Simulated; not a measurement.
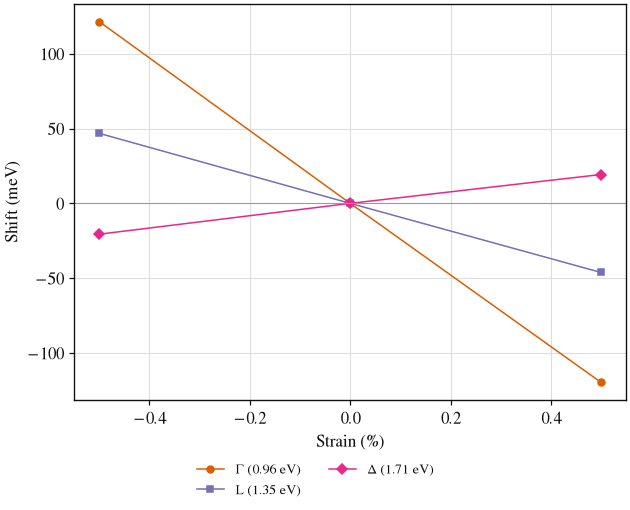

Shifts of the lowest conduction level at the points named, against the centre of the valence top at Γ (unstrained energies in the legend). Δ is the valley on the line from Γ to X.

System: zincblende GaAs, space group F-43m, 2 atoms in the primitive cell, in a cell relaxed beforehand; cubic a = 5.667 Å. Here all lengths are changed by ±0.5 %, and the atoms are carried along without relaxing. Computed with an electronic-structure code: r2SCAN, built-in PAW set, no spin polarisation, no spin-orbit coupling, 8×8×8 k mesh, 500 eV cutoff, fixed occupations.

**How fast does each conduction level move?**

For each 1 % of strain: −241 meV at Γ, −93 meV at L and +40 meV at Δ. Over dlnV = 3 % that gives deformation potentials of −8.0 eV at Γ, −3.1 eV at L and +1.3 eV at Δ, against the valence top.

Spin-orbit coupling is left out, which matters for As. The PAW data sets were made with another functional. LDA, GGA and most meta-GGA functionals understate gaps.

Run times: 3 timed runs behind this (inputs of 2 atoms) needed 7.8 to 9.1 s of wall time each, on one thread of Arm Neoverse V1. The hosts were shared, so the times are rough. The program was a development build.
